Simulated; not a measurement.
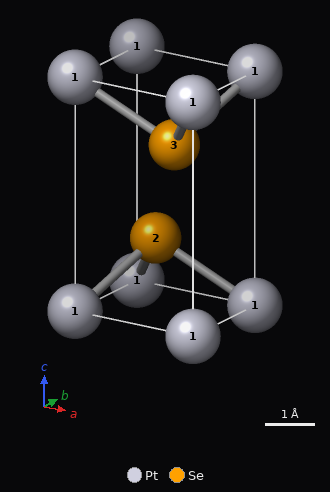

*The structure as given in the input (ball-and-stick view of the cell of the calculation, seen slightly off an axis; atoms are numbered from 1 in the order of the input). An atom can appear more than once, as a periodic image.*

Run report: PtSe2, single-point calculation

The run: single-point calculation of PtSe2 (3 atoms in the cell). Method and program: DFT, PBE, plane waves, PAW, no spin polarisation.

The structure derives from an entry of the Crystallography Open Database. Figures and captions count atoms from 1; the log counts them from 0 in places.

The program's output:
```
Engine: dft, aarch64-unknown-linux-gnu
Pseudopotentials: kind: paw
Pseudopotential: Pt, paw, valence charge 18, recommended cutoff 420 eV (normal), Pt.paw
Pseudopotential: Se, paw, valence charge 16, recommended cutoff 420 eV (normal), Se.paw
Functional definition: PBE
  parameter kappa = 0.804
  parameter beta = 0.06672455060314922
  exchange = pbe_x(kappa = kappa, mu = beta*pi^2/3)
  correlation = pbe_c(beta = beta)
Crystal: 3 atoms, lattice volume = 60.796 Å³
Basis set: ecut = 420 eV, 1205 PW (Γ), exchange–correlation on 81×81×108 points (27 copies of the dense FFT grid, shifted against one another)
Bands: 29, of which v1, the nominal top of the filled ones, is band 25 counted from 1 (24 counted from 0)
Symmetry: 12 space group operations
Space group: P-3m1 (ITA 164), of the structure as read, at distance tolerance 3.9e-5 Å
k-points: 50 of 384
Non-local potential: Pt, projectors of the file, l = 0: 3, l = 1: 2, l = 2: 2, l = 3: 1
Non-local potential: Se, projectors of the file, l = 0: 2, l = 1: 2, l = 2: 3, l = 3: 1
PAW form: soft (Blöchl's): semilocal exchange-correlation on the pseudo side does not see the compensation charge
PAW one-centre angular grid: Pt, 590 points (default); XC on 64 Gauss nodes
PAW one-centre angular grid: Se, 590 points (default); XC on 64 Gauss nodes
Initial density: superposition of atomic densities (neutral atoms: chi_scale 0, normalization atom), corrected by the library's trained network
Initial wavefunctions: pseudopotential atomic-orbital guess
Functional: x = pbe(κ = 0.804, μ = 0.2195149727645171), c = pbe(β = 0.06672455060314922)
SCF iter   1: F=—  HF=-23462.296056 eV  |F-HF|=—  |Δ(HF+E_count)|=         —  Δρ=2.78e-3  dr2=4.16e-3  ethr=1.77e-3  ⟨swp⟩=6.0  Hψ=5476  notcnv=0
SCF iter   2: F=—  HF=-23462.297390 eV  |F-HF|=—  |Δ(HF+E_count)|=   1.33e-3  Δρ=9.79e-4  dr2=2.30e-4  ethr=8.32e-6  ⟨swp⟩=2.1  Hψ=2588  notcnv=0  defer=2
SCF iter   3: F=—  HF=-23462.297605 eV  |F-HF|=—  |Δ(HF+E_count)|=   2.15e-4  Δρ=4.81e-4  dr2=5.30e-5  ethr=4.60e-7  ⟨swp⟩=2.2  Hψ=2134  notcnv=0  defer=2
SCF iter   4: F=—  HF=-23462.297682 eV  |F-HF|=—  |Δ(HF+E_count)|=   7.73e-5  Δρ=5.19e-5  dr2=8.21e-7  ethr=1.06e-7  ⟨swp⟩=2.9  Hψ=2243  notcnv=0  defer=2
SCF iter   5: F=—  HF=-23462.297683 eV  |F-HF|=—  |Δ(HF+E_count)|=   2.74e-7  Δρ=1.85e-5  dr2=1.03e-7  ethr=1.64e-9  ⟨swp⟩=2.0  Hψ=2693  notcnv=0  defer=2
SCF iter   6: F=-23462.297683 eV  HF=-23462.297683 eV  |F-HF|=2.34e-9  |Δ(HF+E_count)|=   9.31e-8  Δρ=3.63e-6  dr2=4.19e-9  ethr=2.00e-10  ⟨swp⟩=4.0  Hψ=5122  notcnv=0
SCF 1 converged in 6 iterations: F = -23462.297683 eV  dr2 = 4.19e-9
  greatest PAW one-centre occupation: 1.000 electrons in one spin orbital (limit 2), on the Pt atom at site 0 (counted from 0), in its partial waves of l = 0
```

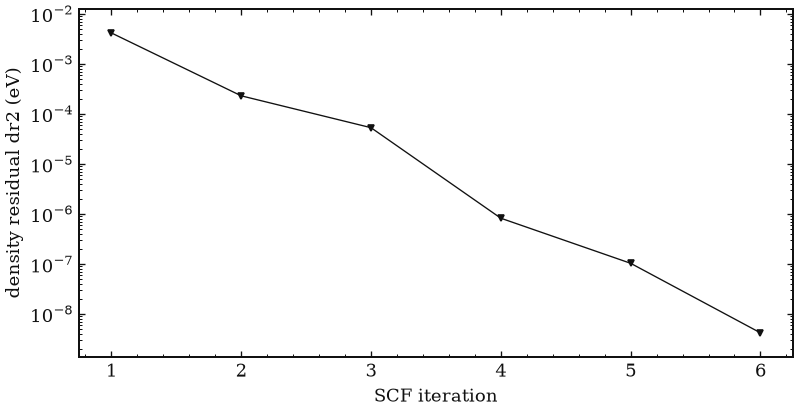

*Convergence of the self-consistent field: density residual dr2 against the SCF iteration.*

The residual falls at every step.

```
SCF converged after 6 iterations
Free energy (F): -23462.297683 eV
Harris-Foulkes:  -23462.297683 eV  (|F-HF|=2.34e-9)
Internal energy: -23462.297669 eV  (E = F + TS)
E sigma→0 (E₀):  -23462.297676 eV
Entropy (-TS):   -0.000014 eV (-0.005 meV/atom)
Fermi energy:    13.253329 eV
--- Per-component energies (eV) ---
  E_band       = -956.744894
  E_kinetic    = 873.863838
  E_local      = -6610.670352  (includes V_loc(G=0)·N_el)
  E_nonlocal   = -990.010538
  E_hartree    = 3061.718504
  E_xc         = -470.368869
  E_vxc        = -499.521532  (∫ρ·V_xc dr)
  E_paw        = -13278.178044  (= ΣΔE_a)
  E_vpaw       = 146.155567  (= ΣTr[D̂ρ^β])
  E_aug_tail   = -0.000983  (compensation charges beyond the density's cutoff)
  E_ewald      = -6048.651224
  E_smearing   = -0.000014  (= −TS)
  E_closure    = -0.000000  (closes the sum)
  Σ components = -23462.297683   (vs F -23462.297683, Δ=0.00e0)
--- Forces (eV/Å), atoms counted from 1 ---
  atom   1  Pt     0.00000000    -0.00000000     0.00000000
  atom   2  Se    -0.00000000     0.00000000     0.00055423
  atom   3  Se     0.00000000     0.00000000    -0.00055423
  max |Σ_I F_I| component: 6.94e-18 eV/Å
--- Stress (GPa, compression-positive) ---
        2.699696      -0.000000      -0.000000
       -0.000000       2.699696       0.000000
       -0.000000       0.000000       2.682479
  P = ⅓ Tr σ = 2.6940 GPa (26.940 kbar)
```

The run was set up as follows.

Input file:
```yaml
crystal:
  lattice:
    - [3.778279766521, 5.072872583127e-11, -9.900121318815e-19]
    - [-1.889139883304, 3.272086260386, -9.900121318815e-19]
    - [-1.345714446266e-18, -2.330845793484e-18, 4.917601042116]
  atoms:
    - { symbol: Pt, position: [-8.168144384106e-35, -9.447463124081e-35, -9.273015376719e-69] }
    - { symbol: Se, position: [0.3333333333333, 0.6666666666667, 0.2607934296454] }
    - { symbol: Se, position: [0.6666666666667, 0.3333333333333, 0.7392065703546] }
basis:
  ecutwfc: 420
  ecutrho_ratio: 4
  xc_grid: 3
kpoints:
  mp_grid: { grid: [8, 8, 6] }
hamiltonian:
  xc: pbe
scf:
  occupations: { method: fermi_dirac, width: 0.001 }
  mixing: { preconditioner: local_kerker }
output:
  forces: true
  stress: true
```

Run as:
```bash
dft run input.yaml --threads 4 --pin off --max-ram 8192MiB --backend cpu --events-out ev --progress --plain --runs-dir out
```

Key numbers:

```json
{"quantity": "outcome", "value": "converged"}
{"quantity": "space group (tolerance 0.01 Å)", "value": "P-3m1 (164)"}
{"quantity": "electrons treated", "value": "50"}
{"quantity": "free energy", "value": "−23462.2977 eV"}
{"quantity": "Fermi energy", "value": "13.253 eV"}
{"quantity": "pressure", "value": "2.69 GPa"}
{"quantity": "largest force (length of the vector)", "value": "0.001 eV/Å"}
{"quantity": "hardware", "value": "4 threads of Arm Neoverse V1, 24 GiB of memory available, shared host"}
{"quantity": "wall time", "value": "1.2 s (CPU time 4.3 s)"}
{"quantity": "peak memory", "value": "0.41 GiB"}
```

Notes:

Settings chosen away from the usual ones: basis.xc_grid = 3, scf.occupations.method = "fermi_dirac", scf.occupations.width = 0.001, scf.mixing.preconditioner = "local_kerker". Spin–orbit coupling is left out, which matters for Pt.
